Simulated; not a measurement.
## Ge$_{4}$F$_{8}$ (charge −1): geometry relaxation

- system: Ge$_{4}$F$_{8}$, charge −1, multiplicity 2
- method: UKS r2SCAN-D4/def2-SVP

The geometry: GFN1-xTB start. Figures and captions count atoms from 1; the log counts them from 0 in places.

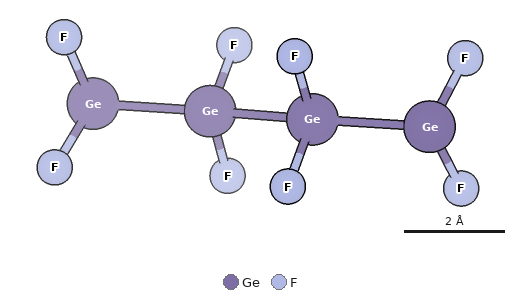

**Figure 1.** The structure as given in the input (ball-and-stick view, seen at a tilt). Sticks mark near contacts.

The input
```yaml
crystal:
  periodic: [false, false, false]
  atoms:
    - {symbol: Ge, position_ang: [0.006350, -1.177550, 0.343950]}
    - {symbol: Ge, position_ang: [0.002510, 1.173110, -0.367870]}
    - {symbol: Ge, position_ang: [-0.778550, 3.247370, -1.327780]}
    - {symbol: Ge, position_ang: [0.783910, -3.252220, 1.308680]}
    - {symbol: F, position_ang: [1.383140, -2.759570, 2.933590]}
    - {symbol: F, position_ang: [-0.582870, -1.916050, -1.179230]}
    - {symbol: F, position_ang: [-1.595790, -1.228810, 1.147510]}
    - {symbol: F, position_ang: [0.627440, 1.918560, 1.136670]}
    - {symbol: F, position_ang: [2.443630, -3.463120, 0.639260]}
    - {symbol: F, position_ang: [-1.504830, 2.763810, -2.905310]}
    - {symbol: F, position_ang: [1.592310, 1.196560, -1.194200]}
    - {symbol: F, position_ang: [-2.377240, 3.497920, -0.535270]}
basis:
  gaussian: {orbitals: def2-SVP}
total_charge: -1
magnetization: {spin_polarized: true, initial_magnetization: 1}
hamiltonian: {xc: r2scan, dispersion: d4}
scf: {lower_state_search: "off"}
output: {orbitals: {seedname: orbitals}}
relax: {f_tol: 0.03, max_steps: 70}
```

Hardware: 4 threads of Arm Neoverse V2, 23 GiB of memory available, shared host.

Run as:
```bash
dft run in.yaml --threads 4 --pin off --events-out ev --progress --plain --max-ram 6963MiB
```

Log
```
Functional definition: r2SCAN
  name "r2SCAN"
  cite "Furness, Kaplan, Ning, Perdew & Sun, J. Phys. Chem. Lett. 11, 8208 (2020) doi:10.1021/acs.jpclett.0c02405"
  cite "Furness, Kaplan, Ning, Perdew & Sun, J. Phys. Chem. Lett. 11, 9248 (2020) doi:10.1021/acs.jpclett.0c03077"
  parent r2scan
  parameter k0 = 0.174
  parameter k1 = 0.065
  parameter a1 = 4.9479
  exchange = r2scan_x(k0 = k0, k1 = k1, a1 = a1)
  correlation = r2scan_c
these checks for a lower state are left out or cut short: stability, starts, cluster_reference, orbital_swaps, neighbouring_geometries, increment
2588 factors; their error is unknown
mean field evaluation 1: about -247756.8256 eV, gradient 4.9e1 eV
mean field evaluation 2: about -247714.6360 eV, gradient 1.2e2 eV
mean field evaluation 4: about -247764.0898 eV, gradient 6.2e0 eV
mean field evaluation 8: about -247764.2646 eV, gradient 3.8e-1 eV
mean field evaluation 16: about -247764.0581 eV, gradient 4.1e-3 eV
mean field -247764.05814019 eV, -9105.1611961415 hartree, gradient 2.1e-6 eV, S^2 0.773176; 0 other end points of the search recorded, 0 dependent functions left out
the calculation of the forces begins
reference -247764.05815633 eV, -9105.1611967347 hartree; 101, 100 occupied and 139, 140 virtual orbitals, 2588 factors
relax step   1: F+E_penalty+E_count = -247764.16942686 eV  Δ(F+E_penalty+E_count) = +0.000e0 eV  max|allowed force component| = 1.750e0 eV/Å  Δτ_max = 0.0000 Å  (23 SCF iters, accepted)
these checks for a lower state are left out or cut short: stability, starts, cluster_reference, orbital_swaps, neighbouring_geometries, increment
2588 factors; their error is unknown
mean field evaluation 32: about -247764.4333 eV, gradient 2.0e-5 eV
mean field -247764.43330960 eV, -9105.1749833631 hartree, gradient 3.0e-6 eV, S^2 0.772556; 0 other end points of the search recorded, 0 dependent functions left out
the calculation of the forces begins
reference -247764.43332579 eV, -9105.1749839581 hartree; 101, 100 occupied and 139, 140 virtual orbitals, 2588 factors
relax step   2: F+E_penalty+E_count = -247764.54339166 eV  Δ(F+E_penalty+E_count) = -3.740e-1 eV  max|allowed force component| = 4.851e-1 eV/Å  Δτ_max = 0.1806 Å  (27 SCF iters, accepted)
these checks for a lower state are left out or cut short: stability, starts, cluster_reference, orbital_swaps, neighbouring_geometries, increment
2588 factors; their error is unknown
mean field -247764.56525406 eV, -9105.1798322325 hartree, gradient 2.4e-6 eV, S^2 0.770627; 0 other end points of the search recorded, 0 dependent functions left out
the calculation of the forces begins
reference -247764.56527021 eV, -9105.1798328261 hartree; 101, 100 occupied and 139, 140 virtual orbitals, 2588 factors
relax step   3: F+E_penalty+E_count = -247764.67814897 eV  Δ(F+E_penalty+E_count) = -1.348e-1 eV  max|allowed force component| = 3.326e-1 eV/Å  Δτ_max = 0.2000 Å  (27 SCF iters, accepted)
these checks for a lower state are left out or cut short: stability, starts, cluster_reference, orbital_swaps, neighbouring_geometries, increment
2588 factors; their error is unknown
mean field -247764.57180612 eV, -9105.1800730163 hartree, gradient 1.7e-6 eV, S^2 0.769849; 0 other end points of the search recorded, 0 dependent functions left out
the calculation of the forces begins
reference -247764.57182229 eV, -9105.1800736105 hartree; 101, 100 occupied and 139, 140 virtual orbitals, 2588 factors
relax step   4: F+E_penalty+E_count = -247764.68577437 eV  Δ(F+E_penalty+E_count) = -7.625e-3 eV  max|allowed force component| = 1.071e-1 eV/Å  Δτ_max = 0.0585 Å  (22 SCF iters, accepted)
these checks for a lower state are left out or cut short: stability, starts, cluster_reference, orbital_swaps, neighbouring_geometries, increment
2588 factors; their error is unknown
mean field -247764.57562182 eV, -9105.1802132406 hartree, gradient 2.2e-6 eV, S^2 0.769960; 0 other end points of the search recorded, 0 dependent functions left out
the calculation of the forces begins
reference -247764.57563795 eV, -9105.1802138334 hartree; 101, 100 occupied and 139, 140 virtual orbitals, 2588 factors
relax step   5: F+E_penalty+E_count = -247764.68954100 eV  Δ(F+E_penalty+E_count) = -3.767e-3 eV  max|allowed force component| = 2.118e-2 eV/Å  Δτ_max = 0.0290 Å  (23 SCF iters, accepted)
```

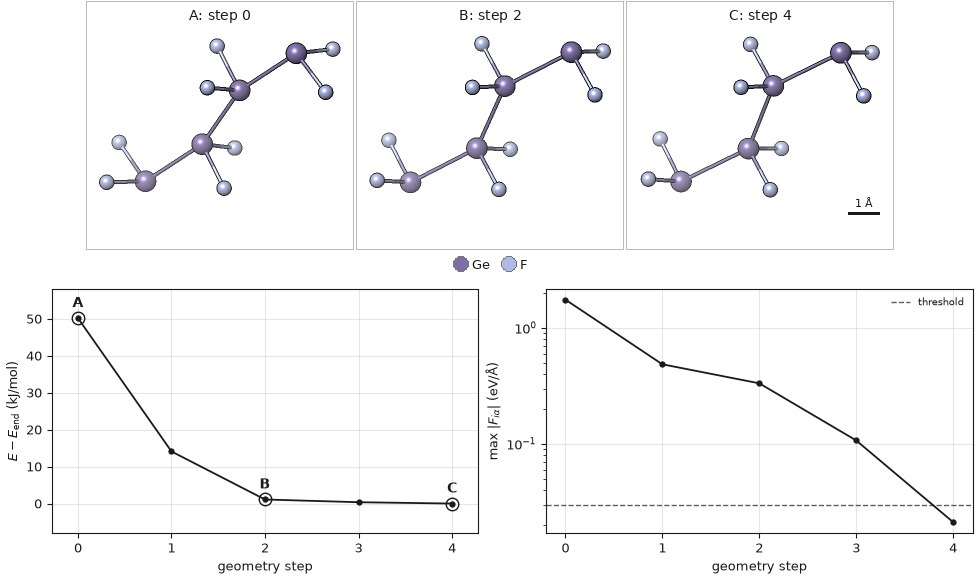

**Figure 2.** Frames of the relaxation (ball-and-stick view, seen at a tilt) above the curves, on which the letters mark them (the first geometry is step 0 here and step 1 in the log).

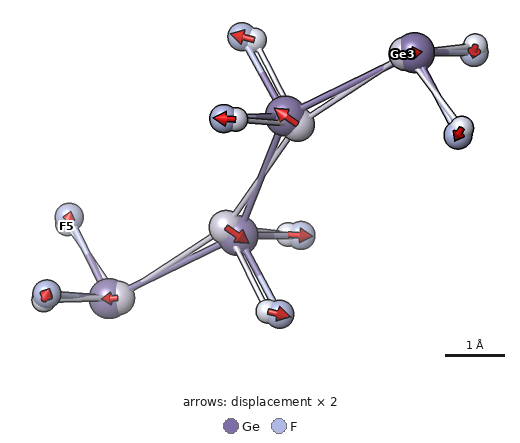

**Figure 3.** Start (faint) and end (solid) with the displacements as red arrows, magnified 2 times (ball-and-stick view, seen at a tilt). The two geometries are laid on each other by the best rigid fit. The largest moves after the best rigid fit, 0.26 Å, are those of Ge1 and Ge2. By element the largest moves are Ge 0.26 Å, F 0.22 Å. Among the contacts that change: Ge1–Ge4 2.417 → 2.627 Å, Ge1–Ge2 2.456 → 2.564 Å, Ge3–F10 1.803 → 1.773 Å, Ge1–F6 1.792 → 1.765 Å. Among the angles that change: Ge2–Ge1–Ge4 159.7° → 141.2°, Ge4–Ge1–F6 95.2° → 102.5°, Ge3–Ge2–F11 95.3° → 102.5°. After 4 geometry steps the energy has fallen by 50.2 kJ/mol. Largest force component: 1.8 eV/Å at the start, 0.021 eV/Å at the end. (Atoms are counted from 1 in the order of the input.)

```
Total energy: -247764.68955713 eV, -9105.1844002861 hartree
Atom 0 at    -0.229435    -1.232402     0.264568 Å, force     0.001161    -0.002937     0.002530 eV/Å
Atom 1 at     0.240011     1.228153    -0.283598 Å, force    -0.002579     0.003591    -0.000951 eV/Å
Atom 2 at    -0.892716     3.327089    -1.385106 Å, force     0.021184    -0.001166     0.009283 eV/Å
Atom 3 at     0.890547    -3.329155     1.383522 Å, force    -0.020227     0.002039    -0.009607 eV/Å
Atom 4 at     1.411003    -2.633396     2.928937 Å, force     0.005602     0.007417     0.007823 eV/Å
Atom 5 at    -0.750346    -1.866712    -1.297632 Å, force    -0.002889    -0.002545    -0.002967 eV/Å
Atom 6 at    -1.792431    -1.156833     1.080224 Å, force    -0.002745    -0.000360     0.000758 eV/Å
Atom 7 at     0.807820     1.870896     1.258549 Å, force     0.001672     0.000688     0.002408 eV/Å
Atom 8 at     2.472157    -3.323540     0.582622 Å, force     0.010815     0.003045    -0.003783 eV/Å
Atom 9 at    -1.506885     2.619548    -2.890045 Å, force    -0.005972    -0.006958    -0.008747 eV/Å
Atom 10 at     1.780197     1.130982    -1.139416 Å, force     0.004862     0.001100    -0.001336 eV/Å
Atom 11 at    -2.429912     3.365380    -0.502625 Å, force    -0.010884    -0.003913     0.004589 eV/Å
Dipole moment:     0.004401    -0.002583    -0.010485 e Å
Checks for a lower state left out: stability, starts, cluster_reference, orbital_swaps, neighbouring_geometries, increment
```

Trajectory as extended XYZ (Å, eV, eV/Å), 5 frames, from step=1 to step=5
```
12
Properties=species:S:1:pos:R:3:forces:R:3 step=1 energy=-247764.16943
Ge    0.0063   -1.1776    0.3439   -1.7499   0.0931  -0.7810
Ge    0.0025    1.1731   -0.3679    1.7502  -0.1248   0.7622
Ge   -0.7785    3.2474   -1.3278   -1.7110   0.8368  -0.9170
Ge    0.7839   -3.2522    1.3087    1.6716  -0.8060   0.9819
F     1.3831   -2.7596    2.9336   -0.4081  -0.1814  -0.4644
F    -0.5829   -1.9161   -1.1792    0.3847   0.1653   0.1906
F    -1.5958   -1.2288    1.1475    0.4504   0.1264   0.0723
F     0.6274    1.9186    1.1367   -0.3980  -0.1447  -0.1746
F     2.4436   -3.4631    0.6393   -0.6719  -0.0162   0.0510
F    -1.5048    2.7638   -2.9053    0.4546   0.1822   0.4812
F     1.5923    1.1966   -1.1942   -0.4290  -0.1299  -0.0870
F    -2.3772    3.4979   -0.5353    0.6563  -0.0008  -0.1152
12
Properties=species:S:1:pos:R:3:forces:R:3 step=2 energy=-247764.54339
Ge   -0.1558   -1.2342    0.2904   -0.2895  -0.2277  -0.0354
Ge    0.1668    1.2268   -0.3154    0.2923   0.2679   0.0271
Ge   -0.8952    3.3114   -1.3870   -0.4012   0.4458  -0.3149
Ge    0.8993   -3.3136    1.3806    0.3852  -0.4851   0.3072
F     1.4234   -2.8700    3.0320   -0.0647   0.0411  -0.4316
F    -0.6429   -1.9948   -1.2506    0.0721   0.3236   0.4433
F    -1.6987   -1.2917    1.1900    0.4160   0.1076  -0.3641
F     0.6868    2.0306    1.1930   -0.0708  -0.3658  -0.4097
F     2.5149   -3.5708    0.6576   -0.3408   0.2131   0.1711
F    -1.5416    2.8504   -2.9904    0.0966  -0.0181   0.4277
F     1.6945    1.2455   -1.2417   -0.4096  -0.0908   0.3662
F    -2.4514    3.6104   -0.5585    0.3144  -0.2115  -0.1870
12
Properties=species:S:1:pos:R:3:forces:R:3 step=3 energy=-247764.67815
Ge   -0.1887   -1.2457    0.2961   -0.3326   0.0978  -0.1691
Ge    0.1945    1.2429   -0.2988    0.3103  -0.0855   0.1598
Ge   -0.8916    3.3557   -1.3987   -0.1518  -0.0301  -0.0630
Ge    0.8913   -3.3639    1.3915    0.1881   0.0321   0.0611
F     1.4157   -2.6988    2.9548   -0.0314  -0.0491  -0.1073
F    -0.7102   -1.8777   -1.2748    0.0874   0.0267   0.1129
F    -1.7712   -1.1999    1.0925    0.1601  -0.0013  -0.0203
F     0.7882    1.9153    1.2289   -0.0923  -0.0425  -0.1042
F     2.4840   -3.3817    0.6001   -0.1241   0.0015   0.0673
F    -1.5194    2.6749   -2.9159    0.0338   0.0471   0.1046
F     1.7410    1.1471   -1.1568   -0.1298   0.0068   0.0167
F    -2.4337    3.4318   -0.5189    0.0823  -0.0035  -0.0583
12
Properties=species:S:1:pos:R:3:forces:R:3 step=4 energy=-247764.68577
Ge   -0.2296   -1.2274    0.2653    0.0858  -0.1019   0.0715
Ge    0.2390    1.2251   -0.2811   -0.0887   0.1041  -0.0641
Ge   -0.9050    3.3417   -1.3967    0.1071  -0.0464   0.0554
Ge    0.9033   -3.3449    1.3928   -0.0999   0.0465  -0.0606
F     1.4192   -2.6577    2.9425    0.0209   0.0208   0.0152
F    -0.7448   -1.8552   -1.2996   -0.0160  -0.0249  -0.0401
F    -1.7943   -1.1553    1.0746   -0.0399  -0.0024   0.0215
F     0.8110    1.8693    1.2570    0.0158   0.0195   0.0387
F     2.4847   -3.3410    0.5936    0.0281   0.0141  -0.0018
F    -1.5212    2.6349   -2.8999   -0.0243  -0.0196  -0.0170
F     1.7761    1.1209   -1.1382    0.0444   0.0041  -0.0243
F    -2.4384    3.3895   -0.5102   -0.0333  -0.0138   0.0057
12
Properties=species:S:1:pos:R:3:forces:R:3 step=5 energy=-247764.68954
Ge   -0.2294   -1.2324    0.2646    0.0012  -0.0029   0.0025
Ge    0.2400    1.2282   -0.2836   -0.0026   0.0036  -0.0010
Ge   -0.8927    3.3271   -1.3851    0.0212  -0.0012   0.0093
Ge    0.8905   -3.3292    1.3835   -0.0202   0.0020  -0.0096
F     1.4110   -2.6334    2.9289    0.0056   0.0074   0.0078
F    -0.7503   -1.8667   -1.2976   -0.0029  -0.0025  -0.0030
F    -1.7924   -1.1568    1.0802   -0.0027  -0.0004   0.0008
F     0.8078    1.8709    1.2585    0.0017   0.0007   0.0024
F     2.4722   -3.3235    0.5826    0.0108   0.0030  -0.0038
F    -1.5069    2.6195   -2.8900   -0.0060  -0.0070  -0.0087
F     1.7802    1.1310   -1.1394    0.0049   0.0011  -0.0013
F    -2.4299    3.3654   -0.5026   -0.0109  -0.0039   0.0046
```

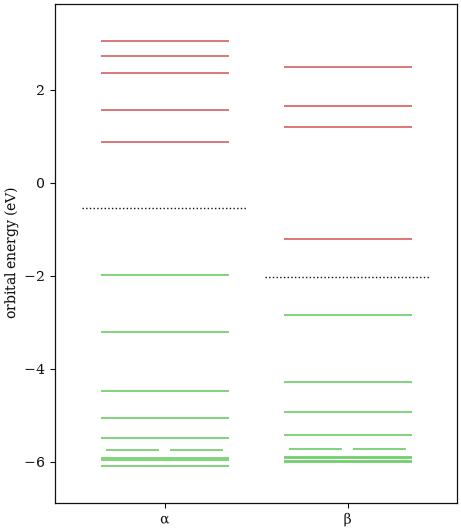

**Figure 4.** Orbital energies near the frontier for α and β spins; the dotted line parts filled from empty levels, and levels within 0.02 eV of each other stand side by side. α: highest filled −1.98 eV, lowest empty 0.88 eV, 2.86 eV apart; β: highest filled −2.85 eV, lowest empty −1.21 eV, 1.64 eV apart.

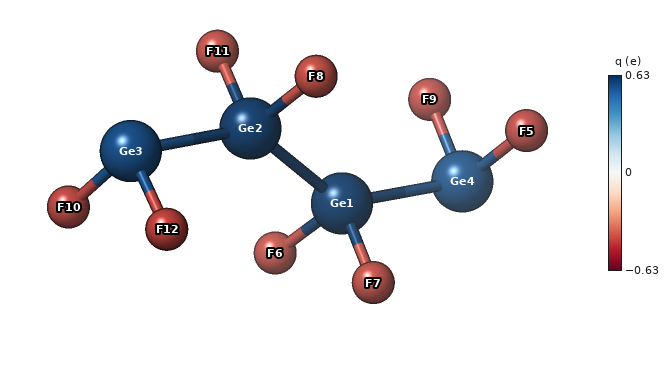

**Figure 5.** Mulliken charges, as the colour of each atom (ball-and-stick view, seen at a tilt; atoms are numbered from 1 in the order of the input; Mulliken charges depend strongly on the basis). By element: Ge +0.55 to +0.60 and F −0.42 to −0.41 e.

Results in brief

```tsv
quantity	value
outcome	converged
total energy	−247764.6896 eV
mean-field energy	−247764.5756 eV
dispersion energy	−0.1139 eV
⟨S²⟩	0.770
HOMO (either spin)	−1.98 eV
LUMO (either spin)	−1.21 eV
largest force (length of the vector) at the end	0.023 eV/Å
wall time	59 s (CPU time 3.8 min)
peak memory	0.53 GiB
```
